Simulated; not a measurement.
**Geometry relaxation of HfO$_{2}$ (part 1 of 2)**

The run: geometry relaxation of HfO$_{2}$ (P4₂/nmc, 6 atoms in the cell). Method and program: DFT, r2SCAN, plane-wave PAW, default files, scalar-relativistic, no spin polarisation.

The structure derives from a Materials Project entry. It belongs to a series of runs on one base structure; here: functional r2SCAN, ions relaxed at fixed cell.

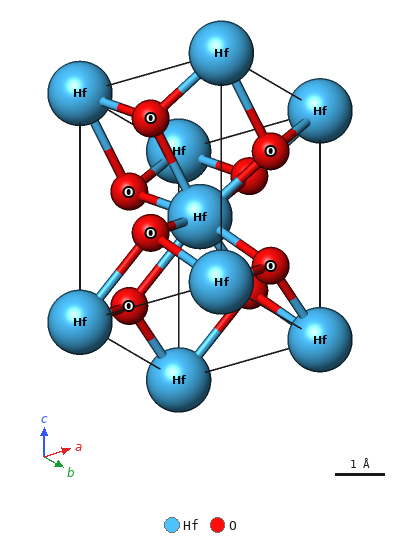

Figure 1. The structure as given in the input (ball-and-stick view of the cell of the calculation, seen at an oblique angle).

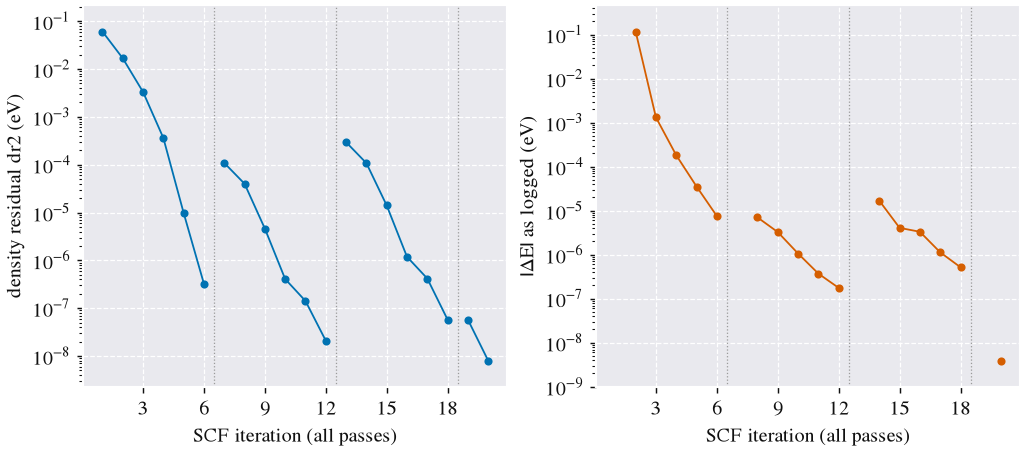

Figure 2. Convergence of the self-consistent field: density residual dr2 and size of the energy change against the SCF iteration. Dotted lines part the SCF passes that the log prints in full.

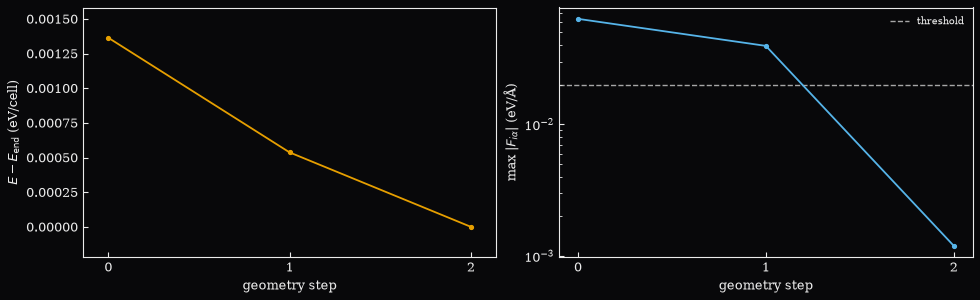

Figure 3. Progress of the relaxation, step by step (the first geometry is step 0 here and step 1 in the log). Over 2 geometry steps the energy falls by 1.4 meV per cell of the calculation. Largest force component: 0.063 eV/Å at the start, 0.0012 eV/Å at the end. The largest moves, 0.011 Å, are those of O3, O4, O5 and O6. Hf stays in place. The cell doesn't change. Distances before and after: Hf1–O4 2.370 → 2.363 Å, Hf1–O3 2.051 → 2.056 Å. The space group stays P4_2/nmc (No. 137). (Atoms are counted from 1 in the order of the input.)

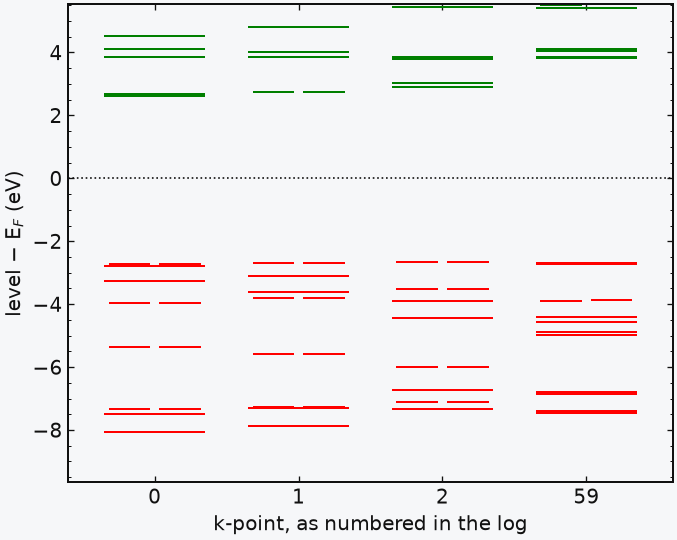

Figure 4. Kohn–Sham levels near the Fermi level (dotted) at the few k-points that the log prints; levels within 0.02 eV of each other stand side by side. Among these points the highest filled and lowest empty levels are 5.30 eV apart; the gap on the full mesh, 5.28 eV, has an edge at a point that isn't printed.

These pictures come from the run below.

## The input
```yaml
crystal:
  lattice:
    - [3.55801933, 0.0, 0.0]
    - [0.0, 3.55801933, 0.0]
    - [0.0, 0.0, 5.17186121]
  atoms:
    - { symbol: Hf, position: [0.5, 0.5, 0.5] }
    - { symbol: Hf, position: [0.0, 0.0, 0.0] }
    - { symbol: O, position: [0.0, 0.5, 0.69720788] }
    - { symbol: O, position: [0.5, 0.0, 0.80279212] }
    - { symbol: O, position: [0.5, 0.0, 0.30279212] }
    - { symbol: O, position: [0.0, 0.5, 0.19720788] }
kpoints:
  mp_grid: { grid: [9, 9, 7] }
scf:
  occupations: { method: fermi_dirac, width: 0.01 }
hamiltonian:
  xc: r2scan
  pseudopotentials: { kind: paw }
output:
  forces: true
  stress: true
  populations: true
  efg:
    quadrupole_moments_barn: { Hf: 3.365, O: -0.02558 }
    contact_densities: true
relax:
  f_tol: 0.02
  max_steps: 60
```

Launch command:
```bash
dft run input.yaml --threads 1 --pin off --max-ram 3072MiB --backend cpu --events-out ev --progress --plain --runs-dir out
```

## Log
```
Warning: output.stress: scf.convergence.dr2_threshold = 1e-7 eV (the SCF's general default) is looser than the 6e-10 eV advised for a printed stress (1e-10 eV for each atom of the cell: 6). What an SCF threshold leaves in a stress goes as its square root, and in the free energy as the threshold itself, and one threshold admits the most on a small cell: of the crystals measured, under no hybrid functional and no lock of the moments, on runs that ended without the residual-converged pass, on stresses that held no estimate of that error, the worst erred by over 100 MPa in a component at 1e-7 eV an atom and by under 5 at 1e-10. Every solve of this run answers to scf.convergence.dr2_threshold, and the tensor of one is reported: a single SCF on the reported geometry and on this run's grids (its basis.xc_grid and basis.ecutrho_ratio typed), with scf.convergence.dr2_threshold at 6e-10 eV or tighter, prints it and tightens no other solve. Else set scf.convergence.dr2_threshold to 6e-10 eV or tighter. The threshold is an SCF's pass mark: one that does not reach it within its budget of iterations ends unconverged, or closes short of it on a stop that the run arms, and scf.convergence.dr2_threshold's page says what that costs each kind of run
Hf: output.efg is read without spin–orbit coupling, which moves field gradients at and beside such atoms by some per cent and up to a factor of two; PAW files take it under magnetization.noncollinear and magnetization.spin_orbit
Engine: dft, aarch64-unknown-linux-gnu
Pseudopotentials: kind: paw
Pseudopotential: Hf, paw, valence charge 26, recommended cutoff 500 eV (meta_gga), Hf.paw
Pseudopotential: O, paw, valence charge 6, recommended cutoff 500 eV (meta_gga), O.paw
Functional definition: r2SCAN
  parameter k0 = 0.174
  parameter k1 = 0.065
  parameter a1 = 4.9479
  exchange = r2scan_x(k0 = k0, k1 = k1, a1 = a1)
  correlation = r2scan_c
Crystal: 6 atoms, lattice volume = 65.473 Å³
Basis set: ecut = 500 eV, 1699 PW (Γ), exchange–correlation on 108×108×160 points (64 copies of the dense FFT grid, shifted against one another)
Bands: 46, of which v1, the nominal top of the filled ones, is band 38 counted from 1 (37 counted from 0)
Symmetry: 16 space group operations
Space group: P42/nmc (ITA 137), of the structure as read, at distance tolerance 4.0e-5 Å
k-points: 60 of 567
Non-local potential: Hf, projectors of the file, l = 0: 3, l = 1: 2, l = 2: 2, l = 3: 3
Non-local potential: O, projectors of the file, l = 0: 2, l = 1: 2, l = 2: 1
PAW form: soft (Blöchl's): semilocal exchange-correlation on the pseudo side does not see the compensation charge
PAW frozen core: Hf, regenerated for the run's functional (the file was generated under x = pbe(κ = 0.804, μ = 0.2195149727645171), c = pbe(β = 0.06672455060314922))
PAW frozen core: O, regenerated for the run's functional (the file was generated under x = pbe(κ = 0.804, μ = 0.2195149727645171), c = pbe(β = 0.06672455060314922))
PAW one-centre angular grid: Hf, 974 points (default); XC on 160 Gauss nodes
PAW one-centre angular grid: O, 302 points (default); XC on 160 Gauss nodes
Initial density: superposition of atomic densities (neutral atoms: chi_scale 0, normalization atom), corrected by the library's trained network
Initial wavefunctions: pseudopotential atomic-orbital guess
Functional: x = r2scan, c = r2scan; τ floored in thin density (d = 2e-4 eV/Å³)
SCF iter   1: F=—  HF=-33752.451400 eV  |F-HF|=—  |Δ(HF+E_count)|=         —  Δρ=1.08e-2  dr2=6.08e-2  dr2_τ=4.38e-1  ethr=1.77e-3  ⟨swp⟩=6.2  Hψ=8926  notcnv=0
preconditioner: auto → Resta (q_TF=auto, 2.797 Å⁻¹)  ε∞=5.0  [insulator: Δε(μ)=5.455 eV  Ē_g=19.392 eV  σ=0.010 eV  W_gap=1.00  n_scr=28 (ndim 8)  ℏωp=38.9 eV  f_vac=0.056  D(μ)=0.00/eV (n_scr^D=0)  ε∞_Penn≈5.0]
SCF iter   2: F=—  HF=-33752.568370 eV  |F-HF|=—  |Δ(HF+E_count)|=   1.17e-1  Δρ=5.82e-3  dr2=1.68e-2  dr2_τ=2.44e-3  ethr=8.01e-5  ⟨swp⟩=2.1  Hψ=5792  notcnv=0  defer=222
SCF iter   3: F=—  HF=-33752.567057 eV  |F-HF|=—  |Δ(HF+E_count)|=   1.31e-3  Δρ=3.52e-3  dr2=3.32e-3  dr2_τ=8.03e-4  ethr=2.21e-5  ⟨swp⟩=2.0  Hψ=4356  notcnv=0  defer=222
SCF iter   4: F=—  HF=-33752.567239 eV  |F-HF|=—  |Δ(HF+E_count)|=   1.81e-4  Δρ=9.80e-4  dr2=3.63e-4  dr2_τ=6.76e-5  ethr=4.37e-6  ⟨swp⟩=2.0  Hψ=4356  notcnv=0  defer=222
SCF iter   5: F=—  HF=-33752.567274 eV  |F-HF|=—  |Δ(HF+E_count)|=   3.53e-5  Δρ=1.66e-4  dr2=9.82e-6  dr2_τ=1.64e-6  ethr=4.77e-7  ⟨swp⟩=2.0  Hψ=4488  notcnv=0  defer=222
SCF iter   6: F=-33752.567282 eV  HF=-33752.567282 eV  |F-HF|=9.28e-8  |Δ(HF+E_count)|=   7.53e-6  Δρ=2.43e-5  dr2=3.23e-7  dr2_τ=3.44e-8  ethr=1.29e-8  ⟨swp⟩=4.1  Hψ=9693  notcnv=0
SCF 1 converged in 6 iterations: F = -33752.567282 eV  dr2 = 3.23e-7
  greatest PAW one-centre occupation: 0.999 electrons in one spin orbital (limit 2), on the Hf atom at site 1 (counted from 0), in its partial waves of l = 3
relax step   1: F+E_penalty+E_count = -33752.56728159 eV  Δ(F+E_penalty+E_count) = +0.000e0 eV  max|allowed force component| = 6.335e-2 eV/Å  Δτ_max = 0.0000 Å  (6 SCF iters, dr2 threshold 1.00e-5 eV, accepted)
Initial density: handed on by an earlier stage of this run
Initial wavefunctions: those handed on with the density
iter 1 solved again at ethr=1.38e-7 eV; its pass at ethr=3.10e-3 eV (dr2=1.05e-4 eV) is discarded
SCF iter   1: F=—  HF=-33752.568103 eV  |F-HF|=—  |Δ(HF+E_count)|=         —  Δρ=5.67e-4  dr2=1.09e-4  dr2_τ=2.84e-3  ethr=1.38e-7  ⟨swp⟩=2.0  Hψ=7692  notcnv=0  defer=224
preconditioner: auto → Resta (q_TF=auto, 2.797 Å⁻¹)  ε∞=5.1  [insulator: Δε(μ)=5.302 eV  Ē_g=19.208 eV  σ=0.010 eV  W_gap=1.00  n_scr=28 (ndim 8)  ℏωp=38.9 eV  f_vac=0.063  D(μ)=0.00/eV (n_scr^D=0)  ε∞_Penn≈5.1]
SCF iter   2: F=—  HF=-33752.568110 eV  |F-HF|=—  |Δ(HF+E_count)|=   7.02e-6  Δρ=3.08e-4  dr2=4.00e-5  dr2_τ=4.14e-6  ethr=1.38e-7  ⟨swp⟩=2.0  Hψ=4579  notcnv=0  defer=224
SCF iter   3: F=—  HF=-33752.568107 eV  |F-HF|=—  |Δ(HF+E_count)|=   3.26e-6  Δρ=1.03e-4  dr2=4.62e-6  dr2_τ=1.26e-6  ethr=5.26e-8  ⟨swp⟩=2.0  Hψ=4326  notcnv=0  defer=224
SCF iter   4: F=—  HF=-33752.568108 eV  |F-HF|=—  |Δ(HF+E_count)|=   1.06e-6  Δρ=3.62e-5  dr2=4.08e-7  dr2_τ=1.06e-7  ethr=6.08e-9  ⟨swp⟩=2.0  Hψ=4696  notcnv=0  defer=224
SCF iter   5: F=—  HF=-33752.568109 eV  |F-HF|=—  |Δ(HF+E_count)|=   3.71e-7  Δρ=2.15e-5  dr2=1.42e-7  dr2_τ=2.09e-8  ethr=1.32e-10  ⟨swp⟩=4.8  Hψ=10437  notcnv=0
SCF iter   6: F=-33752.568109 eV  HF=-33752.568109 eV  |F-HF|=1.96e-8  |Δ(HF+E_count)|=   1.76e-7  Δρ=7.69e-6  dr2=2.10e-8  dr2_τ=5.71e-9  ethr=1.32e-10  ⟨swp⟩=4.2  Hψ=9929  notcnv=0
SCF 2 converged in 6 iterations: F = -33752.568109 eV  dr2 = 2.10e-8
relax step   2: F+E_penalty+E_count = -33752.56810870 eV  Δ(F+E_penalty+E_count) = -8.271e-4 eV  max|allowed force component| = 3.949e-2 eV/Å  Δτ_max = 0.0040 Å  (6 SCF iters, accepted)
```

Timing: the run behind this (6 atoms in its input) took 2.5 min of wall time on one thread of Arm Neoverse N1, with a peak memory of 0.69 GiB. The host was shared, and the program was a development build.
